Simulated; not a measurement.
**GaN (F-43m): Be_Ga, q = +1**

Wanted: the geometry of Be_Ga at charge +1 in GaN (F-43m), and the states that it brings. We take a cell of 54 host atoms with 1 Ga taken out and 1 Be put in.

Calculated with an electronic-structure code; plane-wave PAW DFT, r2SCAN; relaxation and single points of a defect supercell at fixed charge in a uniform background.

## (1) The starting structure

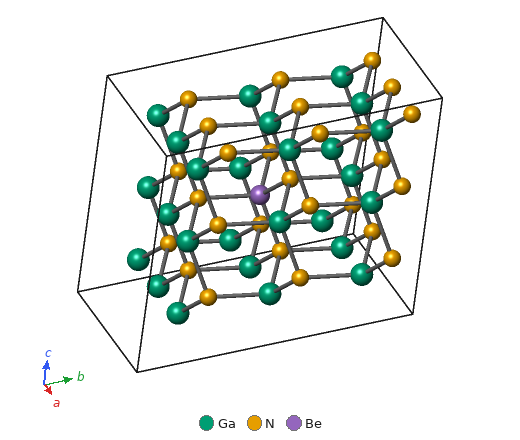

Start, viewed slightly off an axis; gallium teal, nitrogen orange, beryllium purple.

The cell holds 54 atoms: 26 Ga, 27 N and 1 Be. Its edges and angles: a = 9.542 Å, b = 9.542 Å, c = 9.542 Å, α = 60.0°, β = 60.0°, γ = 60.0°. It derives from GaN (space group F-43m). Nearest the centre at fractional (0.333, 0.667, 0.667): Be35 at 0.00 Å, N30 at 1.95 Å, N18 at 1.95 Å, N34 at 1.95 Å, N36 at 1.95 Å, Ga33 at 3.18 Å, Ga17 at 3.18 Å, Ga29 at 3.18 Å. The cell carries charge +1.

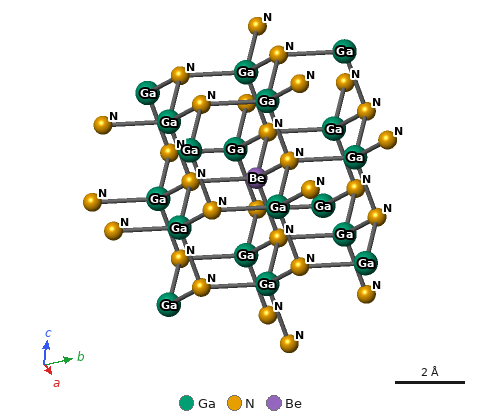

The atoms within 5 Å of the centre.

As a file:

```xyz
54
Lattice="0.0000 6.7473 6.7473 6.7473 0.0000 6.7473 6.7473 6.7473 0.0000" Properties=species:S:1:pos:R:3 pbc="T T T"
Ga    0.0000    0.0000    0.0000
N     1.1245    1.1245    1.1245
Ga    2.2491    2.2491    0.0000
N     3.3736    3.3736    1.1245
Ga    4.4982    4.4982    0.0000
N     5.6227    5.6227    1.1245
Ga    2.2491    0.0000    2.2491
N     3.3736    1.1245    3.3736
Ga    4.4982    2.2491    2.2491
N     5.6227    3.3736    3.3736
Ga    6.7473    4.4982    2.2491
N     7.8718    5.6227    3.3736
Ga    4.4982    0.0000    4.4982
N     5.6227    1.1245    5.6227
Ga    6.7473    2.2491    4.4982
N     7.8718    3.3736    5.6227
Ga    8.9964    4.4982    4.4982
N    10.1209    5.6227    5.6227
Ga    0.0000    2.2491    2.2491
N     1.1245    3.3736    3.3736
Ga    2.2491    4.4982    2.2491
N     3.3736    5.6227    3.3736
Ga    4.4982    6.7473    2.2491
N     5.6227    7.8718    3.3736
Ga    2.2491    2.2491    4.4982
N     3.3736    3.3736    5.6227
Ga    4.4982    4.4982    4.4982
N     5.6227    5.6227    5.6227
Ga    6.7473    6.7473    4.4982
N     7.8718    7.8718    5.6227
Ga    4.4982    2.2491    6.7473
N     5.6227    3.3736    7.8718
Ga    6.7473    4.4982    6.7473
N     7.8718    5.6227    7.8718
Be    8.9964    6.7473    6.7473
N    10.1209    7.8718    7.8718
Ga    0.0000    4.4982    4.4982
N     1.1245    5.6227    5.6227
Ga    2.2491    6.7473    4.4982
N     3.3736    7.8718    5.6227
Ga    4.4982    8.9964    4.4982
N     5.6227   10.1209    5.6227
Ga    2.2491    4.4982    6.7473
N     3.3736    5.6227    7.8718
Ga    4.4982    6.7473    6.7473
N     5.6227    7.8718    7.8718
Ga    6.7473    8.9964    6.7473
N     7.8718   10.1209    7.8718
Ga    4.4982    4.4982    8.9964
N     5.6227    5.6227   10.1209
Ga    6.7473    6.7473    8.9964
N     7.8718    7.8718   10.1209
Ga    8.9964    8.9964    8.9964
N    10.1209   10.1209   10.1209
```

Screening for the image-charge correction: ε∞ = 6.00, ε0 = 10.56, computed on the host (DFPT, PBEsol, on the r2SCAN cell), and a cell off the functional's own equilibrium shifts the ionic part.

The cell's shortest repeat is 9.5 Å.

## (2) Geometry, r2SCAN

Random displacements of about 0.05 Å break the site symmetry at the start, so that the relaxation can reach a distorted minimum if there is one. Forces are taken on a 2×2×2 shifted mesh. The cell holds 1 electron fewer than the neutral one, with a uniform background that keeps it neutral on the whole.

The input, qp1.relax/input.yaml:

```yaml
crystal:
  lattice:
    - [0.0, 6.74729083, 6.74729083]
    - [6.74729083, 0.0, 6.74729083]
    - [6.74729083, 6.74729083, 0.0]
  atoms:
    - { symbol: Ga, position: [0.0, 0.0, 0.0] }
    - { symbol: "N", position: [0.08333333, 0.08333333, 0.08333333] }
    - { symbol: Ga, position: [0.0, 0.0, 0.33333333] }
    - { symbol: "N", position: [0.08333333, 0.08333333, 0.41666667] }
    - { symbol: Ga, position: [0.0, 0.0, 0.66666667] }
    - { symbol: "N", position: [0.08333333, 0.08333333, 0.75] }
    - { symbol: Ga, position: [0.0, 0.33333333, 0.0] }
    - { symbol: "N", position: [0.08333333, 0.41666667, 0.08333333] }
    - { symbol: Ga, position: [0.0, 0.33333333, 0.33333333] }
    - { symbol: "N", position: [0.08333333, 0.41666667, 0.41666667] }
    - { symbol: Ga, position: [0.0, 0.33333333, 0.66666667] }
    - { symbol: "N", position: [0.08333333, 0.41666667, 0.75] }
    - { symbol: Ga, position: [0.0, 0.66666667, 0.0] }
    - { symbol: "N", position: [0.08333333, 0.75, 0.08333333] }
    - { symbol: Ga, position: [0.0, 0.66666667, 0.33333333] }
    - { symbol: "N", position: [0.08333333, 0.75, 0.41666667] }
    - { symbol: Ga, position: [0.0, 0.66666667, 0.66666667] }
    - { symbol: "N", position: [0.08333333, 0.75, 0.75] }
    - { symbol: Ga, position: [0.33333333, 0.0, 0.0] }
    - { symbol: "N", position: [0.41666667, 0.08333333, 0.08333333] }
    - { symbol: Ga, position: [0.33333333, 0.0, 0.33333333] }
    - { symbol: "N", position: [0.41666667, 0.08333333, 0.41666667] }
    - { symbol: Ga, position: [0.33333333, 0.0, 0.66666667] }
    - { symbol: "N", position: [0.41666667, 0.08333333, 0.75] }
    - { symbol: Ga, position: [0.33333333, 0.33333333, 0.0] }
    - { symbol: "N", position: [0.41666667, 0.41666667, 0.08333333] }
    - { symbol: Ga, position: [0.33333333, 0.33333333, 0.33333333] }
    - { symbol: "N", position: [0.41666667, 0.41666667, 0.41666667] }
    - { symbol: Ga, position: [0.33333333, 0.33333333, 0.66666667] }
    - { symbol: "N", position: [0.41666667, 0.41666667, 0.75] }
    - { symbol: Ga, position: [0.33333333, 0.66666667, 0.0] }
    - { symbol: "N", position: [0.41666667, 0.75, 0.08333333] }
    - { symbol: Ga, position: [0.33333333, 0.66666667, 0.33333333] }
    - { symbol: "N", position: [0.41666667, 0.75, 0.41666667] }
    - { symbol: Be, position: [0.33333333, 0.66666667, 0.66666667] }
    - { symbol: "N", position: [0.41666667, 0.75, 0.75] }
    - { symbol: Ga, position: [0.66666667, 0.0, 0.0] }
    - { symbol: "N", position: [0.75, 0.08333333, 0.08333333] }
    - { symbol: Ga, position: [0.66666667, 0.0, 0.33333333] }
    - { symbol: "N", position: [0.75, 0.08333333, 0.41666667] }
    - { symbol: Ga, position: [0.66666667, 0.0, 0.66666667] }
    - { symbol: "N", position: [0.75, 0.08333333, 0.75] }
    - { symbol: Ga, position: [0.66666667, 0.33333333, 0.0] }
    - { symbol: "N", position: [0.75, 0.41666667, 0.08333333] }
    - { symbol: Ga, position: [0.66666667, 0.33333333, 0.33333333] }
    - { symbol: "N", position: [0.75, 0.41666667, 0.41666667] }
    - { symbol: Ga, position: [0.66666667, 0.33333333, 0.66666667] }
    - { symbol: "N", position: [0.75, 0.41666667, 0.75] }
    - { symbol: Ga, position: [0.66666667, 0.66666667, 0.0] }
    - { symbol: "N", position: [0.75, 0.75, 0.08333333] }
    - { symbol: Ga, position: [0.66666667, 0.66666667, 0.33333333] }
    - { symbol: "N", position: [0.75, 0.75, 0.41666667] }
    - { symbol: Ga, position: [0.66666667, 0.66666667, 0.66666667] }
    - { symbol: "N", position: [0.75, 0.75, 0.75] }
  host:
    repeats: [3, 3, 3]
    atoms:
      - { symbol: Ga, position: [0.0, 0.0, 0.0] }
      - { symbol: "N", position: [0.25, 0.25, 0.25] }
total_charge: 1
basis:
  ecutwfc: 500
  xc_grid: 2
hamiltonian:
  xc: r2scan
  pseudopotentials: { kind: paw, paw: { folder: soft_1 } }
kpoints:
  mp_grid: { grid: [2, 2, 2], shift: [0.5, 0.5, 0.5] }
scf:
  occupations: { method: fixed }
  max_iter: 100
output:
  forces: true
  charged_corrections:
    epsilon: 6.0
    static_epsilon: 10.56
    defect_position: [0.333333, 0.666667, 0.666667]
relax:
  f_tol: 0.02
  max_steps: 80
  random_displacement: { amplitude: 0.05, seed: 3728 }
checkpoint:
  write: "../qp1.relax.run"
  compress: false
  write_wavefunctions: true
  write_every: 100000
```

Started as:

```sh
> dft run input.yaml --threads 4 --pin off --max-ram 15073MiB --backend cpu --events-out ev --progress --plain --runs-dir out
```

Numbers of over 12 decimals in the logs are rounded to 6 here.

The log of the run:

```text
[... repeated set-up lines and file paths are left out, and long positions are rounded to six places ...]
Engine: dft, aarch64-unknown-linux-gnu
Pseudopotentials: kind: paw
Pseudopotential: Ga, paw, valence charge 13, recommended cutoff 500 eV (meta_gga), soft_1/Ga.paw
Pseudopotential: N, paw, valence charge 5, recommended cutoff 500 eV (meta_gga), soft_1/N.paw
Pseudopotential: Be, paw, valence charge 2, recommended cutoff 500 eV (meta_gga), soft_1/Be.paw
Functional definition: r2SCAN
  parameter k0 = 0.174
  parameter k1 = 0.065
  parameter a1 = 4.9479
  exchange = r2scan_x(k0 = k0, k1 = k1, a1 = a1)
  correlation = r2scan_c
Crystal: 54 atoms, lattice volume = 614.353 Å³
Basis set: ecut = 500 eV, 15593 PW (Γ), exchange–correlation on 144×144×144 points (8 copies of the dense FFT grid, shifted against one another)
Bands: 291, of which v1, the nominal top of the filled ones, is band 237 counted from 1 (236 counted from 0)
Symmetry: 1 space group operations
k-points: 4 of 8 (time reversal used)
Non-local potential: Ga, projectors of the file, l = 0: 2, l = 1: 2, l = 2: 3, l = 3: 1
Non-local potential: N, projectors of the file, l = 0: 2, l = 1: 2, l = 2: 1
Non-local potential: Be, projectors of the file, l = 0: 2, l = 1: 2, l = 2: 1
PAW form: soft (Blöchl's): semilocal exchange-correlation on the pseudo side does not see the compensation charge
PAW frozen core: Ga, regenerated for the run's functional (the file was generated under x = pbe(κ = 0.804, μ = 0.219515), c = pbe(β = 0.066725))
PAW frozen core: N, regenerated for the run's functional (the file was generated under x = pbe(κ = 0.804, μ = 0.219515), c = pbe(β = 0.066725))
PAW frozen core: Be, regenerated for the run's functional (the file was generated under x = pbe(κ = 0.804, μ = 0.219515), c = pbe(β = 0.066725))
PAW one-centre angular grid: Ga, 590 points (default); XC on 160 Gauss nodes
PAW one-centre angular grid: N, 302 points (default); XC on 160 Gauss nodes
PAW one-centre angular grid: Be, 302 points (default); XC on 224 Gauss nodes
Initial density: superposition of atomic densities (chi_scale 0.1, normalization cell, long waves kept (reshape's long-wave potential 0.14 eV rms))
Initial wavefunctions: pseudopotential atomic-orbital guess
Functional: x = r2scan, c = r2scan; τ floored in thin density (d = 2e-4 eV/Å³)
SCF iter   1: F=—  HF=-109085.374377 eV  |F-HF|=—  |Δ(HF+E_count)|=         —  Δρ=1.19e-1  dr2=6.62e1  dr2_τ=7.07e0  ethr=3.10e-3  ⟨swp⟩=4.0  Hψ=3060  notcnv=0  defer=199
preconditioner: auto → Resta (q_TF=auto, 2.613 Å⁻¹)  ε∞=4.3  [insulator: Δε(μ)=0.086 eV  Ē_g=17.977 eV  n_scr=168 (ndim 8)  ℏωp=32.6 eV  f_vac=0.000  ε∞_Penn≈4.3]
SCF iter   2: F=—  HF=-109070.916289 eV  |F-HF|=—  |Δ(HF+E_count)|=    1.45e1  Δρ=5.32e-2  dr2=1.02e1  dr2_τ=1.02e0  ethr=3.10e-3  ⟨swp⟩=2.0  Hψ=2230  notcnv=0  defer=206
SCF iter   3: F=—  HF=-109071.820214 eV  |F-HF|=—  |Δ(HF+E_count)|=   9.04e-1  Δρ=2.60e-2  dr2=5.16e0  dr2_τ=4.47e-1  ethr=2.15e-3  ⟨swp⟩=2.0  Hψ=1828  notcnv=0  defer=203
SCF iter   4: F=—  HF=-109071.492456 eV  |F-HF|=—  |Δ(HF+E_count)|=   3.28e-1  Δρ=1.34e-2  dr2=1.67e0  dr2_τ=1.74e-1  ethr=1.09e-3  ⟨swp⟩=2.0  Hψ=1605  notcnv=0  defer=208
SCF iter   5: F=—  HF=-109071.325037 eV  |F-HF|=—  |Δ(HF+E_count)|=   1.67e-1  Δρ=4.60e-3  dr2=1.62e-1  dr2_τ=3.98e-3  ethr=3.53e-4  ⟨swp⟩=2.0  Hψ=1830  notcnv=0  defer=208
SCF iter   6: F=—  HF=-109071.353265 eV  |F-HF|=—  |Δ(HF+E_count)|=   2.82e-2  Δρ=3.15e-3  dr2=8.85e-2  dr2_τ=8.10e-3  ethr=3.42e-5  ⟨swp⟩=3.0  Hψ=1838  notcnv=0  defer=208
SCF iter   7: F=—  HF=-109071.343655 eV  |F-HF|=—  |Δ(HF+E_count)|=   9.61e-3  Δρ=1.21e-3  dr2=1.49e-2  dr2_τ=4.76e-4  ethr=1.87e-5  ⟨swp⟩=2.5  Hψ=1715  notcnv=0  defer=208
SCF iter   8: F=—  HF=-109071.342368 eV  |F-HF|=—  |Δ(HF+E_count)|=   1.29e-3  Δρ=3.79e-4  dr2=1.13e-3  dr2_τ=1.36e-4  ethr=3.15e-6  ⟨swp⟩=2.0  Hψ=1826  notcnv=0  defer=208
SCF iter   9: F=—  HF=-109071.342294 eV  |F-HF|=—  |Δ(HF+E_count)|=   7.34e-5  Δρ=2.04e-4  dr2=3.31e-4  dr2_τ=1.89e-5  ethr=2.39e-7  ⟨swp⟩=2.0  Hψ=1974  notcnv=0  defer=198
SCF iter  10: F=—  HF=-109071.342323 eV  |F-HF|=—  |Δ(HF+E_count)|=   2.90e-5  Δρ=5.89e-5  dr2=2.45e-5  dr2_τ=2.71e-6  ethr=6.99e-8  ⟨swp⟩=2.0  Hψ=1822  notcnv=0  defer=198
SCF iter  11: F=-109071.342319 eV  HF=-109071.342325 eV  |F-HF|=5.69e-6  |Δ(HF+E_count)|=   1.45e-6  Δρ=3.18e-5  dr2=8.06e-6  dr2_τ=9.52e-7  ethr=2.11e-9  ⟨swp⟩=3.0  Hψ=3076  notcnv=0
SCF 1 converged in 11 iterations: F = -109071.342319 eV  dr2 = 8.06e-6
  greatest PAW one-centre occupation: 0.994 electrons in one spin orbital (limit 2), on the Ga atom at site 22 (counted from 0), in its partial waves of l = 2
relax step   1: F+E_penalty+E_count = -109071.34231893 eV  Δ(F+E_penalty+E_count) = +0.000e0 eV  max|allowed force component| = 1.634e0 eV/Å  Δτ_max = 0.0000 Å  (11 SCF iters, dr2 threshold 1.00e-5 eV, accepted)
[... the SCF cycles and remarks between the steps are left out from here to the last step ...]
relax step   2: F+E_penalty+E_count = -109072.52567731 eV  Δ(F+E_penalty+E_count) = -1.183e0 eV  max|allowed force component| = 8.337e-1 eV/Å  Δτ_max = 0.0904 Å  (7 SCF iters, dr2 threshold 1.00e-4 eV, accepted)
relax step   3: F+E_penalty+E_count = -109072.83635105 eV  Δ(F+E_penalty+E_count) = -3.107e-1 eV  max|allowed force component| = 1.091e-1 eV/Å  Δτ_max = 0.0462 Å  (7 SCF iters, dr2 threshold 4.34e-5 eV, accepted)
relax step   4: F+E_penalty+E_count = -109072.83301928 eV  Δ(F+E_penalty+E_count) = +3.332e-3 eV  max|allowed force component| = 2.108e-1 eV/Å  Δτ_max = 0.0340 Å  (7 SCF iters, dr2 threshold 7.44e-7 eV, rejected (line search))
SCF iter   1: F=—  HF=-109072.838968 eV  |F-HF|=—  |Δ(HF+E_count)|=         —  Δρ=1.11e-3  dr2=4.26e-3  dr2_τ=1.73e-2  ethr=1.06e-5  ⟨swp⟩=5.0  Hψ=2620  notcnv=0  defer=208
SCF iter   2: F=—  HF=-109072.840235 eV  |F-HF|=—  |Δ(HF+E_count)|=   1.27e-3  Δρ=6.08e-4  dr2=1.23e-3  dr2_τ=5.42e-5  ethr=8.99e-7  ⟨swp⟩=2.0  Hψ=2120  notcnv=0  defer=208
SCF iter   3: F=—  HF=-109072.840178 eV  |F-HF|=—  |Δ(HF+E_count)|=   5.76e-5  Δρ=2.67e-4  dr2=5.66e-4  dr2_τ=6.29e-5  ethr=2.59e-7  ⟨swp⟩=2.0  Hψ=1822  notcnv=0  defer=198
SCF iter   4: F=—  HF=-109072.840129 eV  |F-HF|=—  |Δ(HF+E_count)|=   4.87e-5  Δρ=7.78e-5  dr2=3.73e-5  dr2_τ=3.99e-6  ethr=1.19e-7  ⟨swp⟩=2.0  Hψ=1822  notcnv=0  defer=198
SCF iter   5: F=—  HF=-109072.840087 eV  |F-HF|=—  |Δ(HF+E_count)|=   4.15e-5  Δρ=4.27e-5  dr2=1.28e-5  dr2_τ=1.47e-6  ethr=7.86e-9  ⟨swp⟩=2.0  Hψ=1822  notcnv=0  defer=198
SCF iter   6: F=—  HF=-109072.840087 eV  |F-HF|=—  |Δ(HF+E_count)|=   2.85e-7  Δρ=1.24e-5  dr2=1.01e-6  dr2_τ=1.09e-7  ethr=2.70e-9  ⟨swp⟩=2.0  Hψ=1822  notcnv=0  defer=198
SCF iter   7: F=—  HF=-109072.840087 eV  |F-HF|=—  |Δ(HF+E_count)|=   2.27e-7  Δρ=5.12e-6  dr2=1.90e-7  dr2_τ=2.59e-8  ethr=2.13e-10  ⟨swp⟩=2.0  Hψ=1913  notcnv=0  defer=198
SCF iter   8: F=-109072.840087 eV  HF=-109072.840087 eV  |F-HF|=9.01e-9  |Δ(HF+E_count)|=   2.53e-8  Δρ=1.91e-6  dr2=1.67e-8  dr2_τ=1.81e-9  ethr=2.11e-11  ⟨swp⟩=3.0  Hψ=3076  notcnv=0
SCF 5 converged in 8 iterations: F = -109072.840087 eV  dr2 = 1.67e-8
relax step   5: F+E_penalty+E_count = -109072.84008746 eV  Δ(F+E_penalty+E_count) = -3.736e-3 eV  max|allowed force component| = 7.035e-3 eV/Å  Δτ_max = 0.0161 Å  (8 SCF iters, accepted)
NSCF: frozen V_eff on 4 k-points
the band table was solved once a step of the walk had ended and its energy, with any forces and stress, was formed, with the checks that follow a solve (4649 applications of the Hamiltonian). They found nothing against the state; [...]
iter 1 solved again at ethr=3.52e-12 eV; its pass at ethr=3.10e-3 eV (dr2=1.67e-8 eV) is discarded
SCF iter   1: F=—  HF=-109072.840087 eV  |F-HF|=—  |Δ(HF+E_count)|=         —  Δρ=1.91e-6  dr2=1.67e-8  dr2_τ=1.81e-9  ethr=3.52e-12  ⟨swp⟩=2.0  Hψ=4155  notcnv=0
SCF iter   2: F=-109072.840087 eV  HF=-109072.840087 eV  |F-HF|=4.16e-9  |Δ(HF+E_count)|=   9.58e-9  Δρ=1.13e-6  dr2=5.58e-9  dr2_τ=4.22e-10  ethr=3.52e-12  ⟨swp⟩=3.0  Hψ=2369  notcnv=0
SCF 6 converged in 2 iterations: F = -109072.840087 eV  dr2 = 5.58e-9
NSCF: frozen V_eff on 4 k-points
the band table was solved once a step of the walk had ended and its energy, with any forces and stress, was formed, with the checks that follow a solve (3542 applications of the Hamiltonian). They found nothing against the state; [...]
SCF converged after 2 iterations
Free energy (F): -109072.840087 eV
Harris-Foulkes:  -109072.840087 eV  (|F-HF|=4.16e-9)
Internal energy: -109072.840087 eV  (E = F + TS)
E sigma→0 (E₀):  -109072.840087 eV
Fermi energy:    9.095507 eV
--- Per-component energies (eV) ---
  E_band       = -510.563219
  E_kinetic    = 6367.716735
  E_local      = -37740.499171  (includes V_loc(G=0)·N_el)
  E_nonlocal   = -1343.725887
  E_hartree    = 23745.849186
  E_xc         = -3073.943983
  E_vxc        = -3723.317459  (∫ρ·V_xc dr)
  E_paw        = -55859.139503  (= ΣΔE_a)
  E_vpaw       = -11766.125970  (= ΣTr[D̂ρ^β])
  E_aug_tail   = 0.000430  (compensation charges beyond the density's cutoff)
  E_vtau       = 203.689958  (kinetic-family band-sum trace: ∫τ·v_τ [+ j·A + Jᵃ·Aᵃ] dr)
  E_ewald      = -41151.307919
  E_core_change = -17.789976  (= ΣΔE_core)
  E_smearing   = -0.000000  (= −TS)
  E_closure    = 0.000000  (closes the sum)
  E_deformation_potential = 17.819670  (in the stress; not in F)
  Σ components = -109072.840087   (vs F -109072.840087, Δ=0.00e0)
--- Forces (eV/Å), atoms counted from 1 ---
  atom   1  Ga    -0.00189419    -0.00049485    -0.00077599
  atom   2  N     -0.00176663    -0.00021055     0.00054275
  [... 14 atoms left out ...]
  atom  17  Ga     0.00015040    -0.00143679     0.00066829
  atom  18  N      0.00358986    -0.00076484    -0.00369330
  [... 6 atoms left out ...]
  atom  25  Ga    -0.00116078     0.00378021     0.00482557
  [... 3 atoms left out ...]
  atom  29  Ga    -0.00243759     0.00016376    -0.00049573
  atom  30  N      0.00258466     0.00490437     0.00099831
  [... 2 atoms left out ...]
  atom  33  Ga    -0.00269412    -0.00022434     0.00260070
  atom  34  N      0.00510083     0.00004553    -0.00130328
  atom  35  Be    -0.00230380     0.00047247     0.00471020
  atom  36  N      0.00077042     0.00231791    -0.00096380
  [... 10 atoms left out ...]
  atom  47  Ga     0.00414923     0.00085408     0.00274159
  [... 7 atoms left out ...]
  max |Σ_I F_I| component: 8.89e-3 eV/Å
--- Charged-cell corrections in eV (Makov–Payne, q = +1.000 e, ε = 10.560) ---
  F (periodic)     = -109072.840087  (uncorrected; the corrections below are reported, never added to it)
  E_corr1          = +0.231646  (monopole, q²α_M/2εL)
  F Makov-Payne    = -109072.608442  (F + E_corr1; no measured alignment; for a localised charge, not one spread in a band: unchecked)
  no potential alignment in this run, which stands beside a crystal: run the host's input off dft write-host-input, and read the two finished runs by dft place-levels (neither reads a slab, a wire or a sheet, whose cell leaves a vacuum)
--- Band table (eV) ---
  k-point 0: bands = ["-7.4880", "-7.0226", "-6.8468", "-6.8463", [... 283 left out ...] "18.4878", "18.5872", "18.7621", "19.4163"]
  k-point 1: bands = ["-7.3125", "-7.1443", "-7.0087", "-6.9117", [... 283 left out ...] "18.2189", "18.2991", "18.8514", "19.0274"]
  [... further k-points left out ...]
--- Relaxed structure (5 steps of the walk, 4 accepted, 0 SCFs on fresh bases) ---
  F+E_penalty+E_count = -109072.84008746 eV   max|allowed force component| = 7.035e-3 eV/Å
  atoms:
    - { symbol: Ga, position: [0.000330, 0.000473, -0.000845] }
    - { symbol: N, position: [0.083442, 0.083686, 0.082239] }
    [... 14 atoms left out ...]
    - { symbol: Ga, position: [0.004477, 0.667751, 0.666583] }
    - { symbol: N, position: [0.097525, 0.745618, 0.744027] }
    [... 6 atoms left out ...]
    - { symbol: Ga, position: [0.334011, 0.337808, -0.005444] }
    [... 3 atoms left out ...]
    - { symbol: Ga, position: [0.334134, 0.338081, 0.666560] }
    - { symbol: N, position: [0.412214, 0.430759, 0.744081] }
    [... 2 atoms left out ...]
    - { symbol: Ga, position: [0.334090, 0.667727, 0.336857] }
    - { symbol: N, position: [0.412407, 0.745870, 0.428555] }
    - { symbol: Be, position: [0.333561, 0.667952, 0.668672] }
    - { symbol: N, position: [0.411701, 0.745228, 0.743674] }
    [... 10 atoms left out ...]
    - { symbol: Ga, position: [0.661984, 0.337767, 0.666564] }
    [... 7 atoms left out ...]
```

Run time: 4.6 min. Hardware: 4 threads of Arm Neoverse V2, shared host; peak memory 5.1 GiB; 18 min of CPU time.

[end of part 1 of 2]

[Logs are printed without paths, hosts, clocks, repeated set-up lines and the standing remarks that a program may print on its own settings, such as how far it seeks lower states.]

[Hosts, paths, dates, database ids (printed as entryN), source tags and the programs' standing remarks are cut or masked in the printed files.]

[A defect's name tells the site on which it was built; relaxed atoms can leave that site.]

[For some hosts the program warned that the k-mesh of the response run may be too coarse for force constants and the static dielectric constant; such warnings are not shown here.]
